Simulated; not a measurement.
# Relaxation around P on the O site in MgRh₂O₄

P on the O site in MgRh₂O₄, a crystal with space group Fd3̄m: neutral, in a supercell of 56 atoms whose total spin moment was set to 1 μB. The atoms were relaxed with LDA.

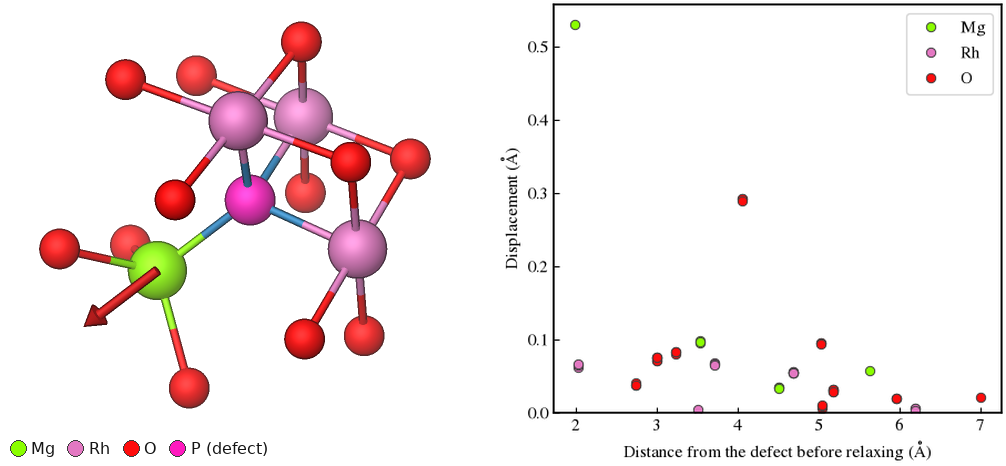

Left: the surroundings of the defect before relaxing, with arrows 3 times as long as the displacements. Right: how far each other atom moves.

The nearest neighbours of the P atom are one Mg and three Rh. Their distance from it grows from 2.02 to 2.20 Å on average. The largest displacement of another atom is 0.53 Å; beyond 4.2 Å, half the shortest distance between a defect and its periodic image, no atom moves by more than 0.10 Å.

Measured cost: 60 s on 4 threads of Arm Neoverse V2, shared host (relaxation of atoms, LDA, spin-polarised, Mg8PRh16O31, 56 atoms, k-mesh 1×1×1, cutoff 420 eV).
